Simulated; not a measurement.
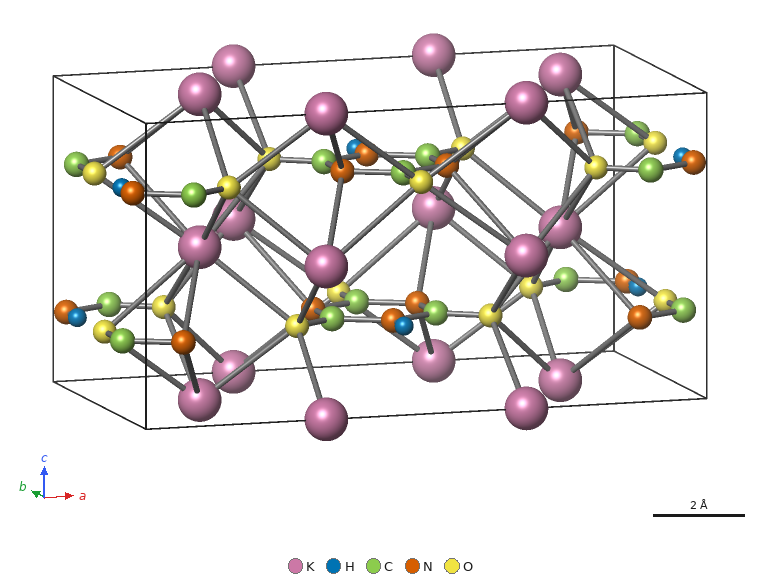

Fig. 1: The structure (ball-and-stick view of the cell 2 times as large as that of the calculation, set on its symmetry axes, seen slightly off an axis).

K2HC3N3O3: field-gradient calculation (part 1 of 2)

The run: field-gradient calculation of K2HC3N3O3 (Cmcm, 24 atoms in the cell). Method and program: DFT, PBE, plane-wave PAW, default files, scalar-relativistic, no spin polarisation.

The structure derives from an entry of the Crystallography Open Database. Figures and captions count atoms from 1; the log counts them from 0 in places.

### Input
```yaml
crystal:
  lattice:
    - [6.5485, -3.31325, 0.0]
    - [6.5485, 3.31325, 0.0]
    - [0.0, 0.0, 6.8836]
  atoms:
    - { symbol: K, position: [0.32159, 0.32159, 0.5] }
    - { symbol: K, position: [0.67841, 0.67841, 0.0] }
    - { symbol: K, position: [0.67841, 0.67841, 0.5] }
    - { symbol: K, position: [0.32159, 0.32159, 0.0] }
    - { symbol: H, position: [0.26, 0.74, 0.25] }
    - { symbol: H, position: [0.74, 0.26, 0.75] }
    - { symbol: C, position: [0.13612, 0.04892, 0.25] }
    - { symbol: C, position: [0.86388, 0.95108, 0.75] }
    - { symbol: C, position: [0.04892, 0.13612, 0.75] }
    - { symbol: C, position: [0.95108, 0.86388, 0.25] }
    - { symbol: C, position: [0.7482, 0.2518, 0.25] }
    - { symbol: C, position: [0.2518, 0.7482, 0.75] }
    - { symbol: "N", position: [0.1421, 0.8579, 0.25] }
    - { symbol: "N", position: [0.8579, 0.1421, 0.75] }
    - { symbol: "N", position: [0.93427, 0.25177, 0.25] }
    - { symbol: "N", position: [0.06573, 0.74823, 0.75] }
    - { symbol: "N", position: [0.25177, 0.93427, 0.75] }
    - { symbol: "N", position: [0.74823, 0.06573, 0.25] }
    - { symbol: O, position: [0.32138, 0.02344, 0.25] }
    - { symbol: O, position: [0.67862, 0.97656, 0.75] }
    - { symbol: O, position: [0.02344, 0.32138, 0.75] }
    - { symbol: O, position: [0.97656, 0.67862, 0.25] }
    - { symbol: O, position: [0.5552, 0.4448, 0.25] }
    - { symbol: O, position: [0.4448, 0.5552, 0.75] }
kpoints:
  mp_grid: { grid: [4, 4, 4] }
scf:
  occupations: { method: fermi_dirac, width: 0.02 }
hamiltonian:
  xc: pbe
  pseudopotentials: { kind: paw }
output:
  forces: true
  stress: true
  populations: true
  efg:
    quadrupole_moments_barn: { K: 0.0603, H: 0.00285783, "N": 0.02044, O: -0.02558 }
    contact_densities: true
```

Run on 2 threads of Arm Neoverse V1, 112 GiB of memory available, shared host.

Command:
```bash
dft run input.yaml --threads 2 --pin off --max-ram 5120MiB --backend cpu --events-out ev --progress --plain --runs-dir out
```

### Output
```
Engine: dft, aarch64-unknown-linux-gnu
Pseudopotentials: kind: paw
Pseudopotential: K, paw, valence charge 9, recommended cutoff 420 eV (normal), K.paw
Pseudopotential: H, paw, valence charge 1, recommended cutoff 420 eV (normal), H.paw
Pseudopotential: C, paw, valence charge 4, recommended cutoff 420 eV (normal), C.paw
Pseudopotential: N, paw, valence charge 5, recommended cutoff 420 eV (normal), N.paw
Pseudopotential: O, paw, valence charge 6, recommended cutoff 420 eV (normal), O.paw
Functional definition: PBE
  parameter kappa = 0.804
  parameter beta = 0.06672455060314922
  exchange = pbe_x(kappa = kappa, mu = beta*pi^2/3)
  correlation = pbe_c(beta = beta)
Crystal: 24 atoms, lattice volume = 298.704 Å³
Basis set: ecut = 420 eV, 5825 PW (Γ), exchange–correlation on 100×100×96 points (8 copies of the dense FFT grid, shifted against one another)
Bands: 88, of which v1, the nominal top of the filled ones, is band 64 counted from 1 (63 counted from 0)
Symmetry: 8 space group operations
Space group: Cmcm (ITA 63), of the structure as read, at distance tolerance 6.7e-5 Å
k-points: 21 of 64
Non-local potential: K, projectors of the file, l = 0: 3, l = 1: 2, l = 2: 2
Non-local potential: H, projectors of the file, l = 0: 2, l = 1: 1
Non-local potential: C, projectors of the file, l = 0: 2, l = 1: 2, l = 2: 1
Non-local potential: N, projectors of the file, l = 0: 2, l = 1: 2, l = 2: 1
Non-local potential: O, projectors of the file, l = 0: 2, l = 1: 2, l = 2: 1
PAW form: soft (Blöchl's): semilocal exchange-correlation on the pseudo side does not see the compensation charge
PAW one-centre angular grid: K, 110 points (default); XC on 64 Gauss nodes
PAW one-centre angular grid: H, 110 points (default); XC on 64 Gauss nodes
PAW one-centre angular grid: C, 110 points (default); XC on 64 Gauss nodes
PAW one-centre angular grid: N, 110 points (default); XC on 64 Gauss nodes
PAW one-centre angular grid: O, 110 points (default); XC on 64 Gauss nodes
Initial density: superposition of atomic densities (neutral atoms: chi_scale 0, normalization atom), corrected by the library's trained network
Initial wavefunctions: pseudopotential atomic-orbital guess
Functional: x = pbe(κ = 0.804, μ = 0.2195149727645171), c = pbe(β = 0.06672455060314922)
SCF iter   1: F=—  HF=-13400.661796 eV  |F-HF|=—  |Δ(HF+E_count)|=         —  Δρ=7.12e-3  dr2=1.09e-1  ethr=1.77e-3  ⟨swp⟩=7.0  Hψ=8709  notcnv=0  defer=159
preconditioner: auto → Resta (q_TF=auto, 2.369 Å⁻¹)  ε∞=3.0  [insulator: Δε(μ)=4.525 eV  Ē_g=16.565 eV  σ=0.020 eV  W_gap=1.00  n_scr=70 (ndim 8)  ℏωp=23.5 eV  f_vac=0.078  D(μ)=0.00/eV (n_scr^D=0)  ε∞_Penn≈3.0]
SCF iter   2: F=—  HF=-13400.634177 eV  |F-HF|=—  |Δ(HF+E_count)|=   2.76e-2  Δρ=3.09e-3  dr2=1.23e-2  ethr=8.52e-5  ⟨swp⟩=2.0  Hψ=3310  notcnv=0  defer=411
SCF iter   3: F=—  HF=-13400.633998 eV  |F-HF|=—  |Δ(HF+E_count)|=   1.79e-4  Δρ=1.31e-3  dr2=3.13e-3  ethr=9.57e-6  ⟨swp⟩=2.1  Hψ=2099  notcnv=0  defer=411
SCF iter   4: F=—  HF=-13400.634372 eV  |F-HF|=—  |Δ(HF+E_count)|=   3.73e-4  Δρ=3.75e-4  dr2=3.51e-4  ethr=2.44e-6  ⟨swp⟩=2.0  Hψ=2569  notcnv=0  defer=411
SCF iter   5: F=—  HF=-13400.634405 eV  |F-HF|=—  |Δ(HF+E_count)|=   3.33e-5  Δρ=1.52e-4  dr2=5.82e-5  ethr=2.74e-7  ⟨swp⟩=2.0  Hψ=2655  notcnv=0  defer=411
SCF iter   6: F=—  HF=-13400.634329 eV  |F-HF|=—  |Δ(HF+E_count)|=   7.56e-5  Δρ=4.71e-5  dr2=7.97e-6  ethr=4.55e-8  ⟨swp⟩=2.0  Hψ=2613  notcnv=0  defer=411
SCF iter   7: F=—  HF=-13400.634333 eV  |F-HF|=—  |Δ(HF+E_count)|=   3.98e-6  Δρ=1.17e-5  dr2=3.96e-7  ethr=6.23e-9  ⟨swp⟩=2.0  Hψ=2596  notcnv=0  defer=411
SCF iter   8: F=-13400.634334 eV  HF=-13400.634334 eV  |F-HF|=3.82e-11  |Δ(HF+E_count)|=   6.06e-7  Δρ=5.32e-6  dr2=6.95e-8  ethr=7.81e-11  ⟨swp⟩=16.5  Hψ=11308  notcnv=0
SCF 1 converged in 8 iterations: F = -13400.634334 eV  dr2 = 6.95e-8
  greatest PAW one-centre occupation: 0.987 electrons in one spin orbital (limit 2), on the K atom at site 3 (counted from 0), in its partial waves of l = 0
```

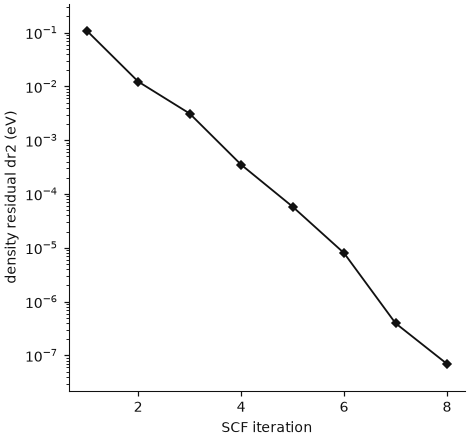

Fig. 2: Convergence of the self-consistent field: density residual dr2 against the SCF iteration. The residual falls at every step.

```
SCF converged after 8 iterations
Free energy (F): -13400.634334 eV
Harris-Foulkes:  -13400.634334 eV  (|F-HF|=3.82e-11)
Internal energy: -13400.634334 eV  (E = F + TS)
E sigma→0 (E₀):  -13400.634334 eV
Fermi energy:    5.479245 eV
--- Per-component energies (eV) ---
  E_band       = -811.178068
  E_kinetic    = 3459.073829
  E_local      = -7805.872580  (includes V_loc(G=0)·N_el)
  E_nonlocal   = 789.575021
  E_hartree    = 2652.328045
  E_xc         = -1650.697731
  E_vxc        = -2062.861113  (∫ρ·V_xc dr)
  E_paw        = -5444.390557  (= ΣΔE_a)
  E_vpaw       = -495.750682  (= ΣTr[D̂ρ^β])
  E_aug_tail   = 0.011202  (compensation charges beyond the density's cutoff)
  E_ewald      = -5400.661563
  E_smearing   = -0.000000  (= −TS)
  E_closure    = 0.000000  (closes the sum)
  Σ components = -13400.634334   (vs F -13400.634334, Δ=0.00e0)
--- Forces (eV/Å), atoms counted from 1 ---
  atom   1  K      0.08958187    -0.00000000     0.00000000
  atom   2  K     -0.08958187     0.00000000     0.00000000
  atom   3  K     -0.08958187     0.00000000    -0.00000000
  atom   4  K      0.08958187    -0.00000000    -0.00000000
  atom   5  H     -0.00000000   -22.68625243     0.00000000
  atom   6  H      0.00000000    22.68625243     0.00000000
  atom   7  C      0.08959830     0.44651100     0.00000000
  atom   8  C     -0.08959830    -0.44651100     0.00000000
  atom   9  C      0.08959830    -0.44651100     0.00000000
  atom  10  C     -0.08959830     0.44651100     0.00000000
  atom  11  C     -0.00000000     0.78764383     0.00000000
  atom  12  C      0.00000000    -0.78764383     0.00000000
  atom  13  N      0.00000000    22.14933366     0.00000000
  atom  14  N     -0.00000000   -22.14933366     0.00000000
  atom  15  N      0.06628924    -0.22181956     0.00000000
  atom  16  N     -0.06628924     0.22181956     0.00000000
  atom  17  N      0.06628924     0.22181956     0.00000000
  atom  18  N     -0.06628924    -0.22181956     0.00000000
  atom  19  O      0.41409229    -0.36395289     0.00000000
  atom  20  O     -0.41409229     0.36395289     0.00000000
  atom  21  O      0.41409229     0.36395289     0.00000000
  atom  22  O     -0.41409229    -0.36395289     0.00000000
  atom  23  O      0.00000000     0.06327634     0.00000000
  atom  24  O     -0.00000000    -0.06327634     0.00000000
  max |Σ_I F_I| component: 1.11e-16 eV/Å
--- Stress (GPa, compression-positive) ---
        3.742852      -0.000000       0.000000
       -0.000000      22.445172       0.000000
        0.000000       0.000000       1.478954
  P = ⅓ Tr σ = 9.2223 GPa (92.223 kbar)
```

Run time: the run behind this (24 atoms in its input) needed 35 s of wall time on 2 threads of Arm Neoverse V1. The machine was shared, and the program was a development build.
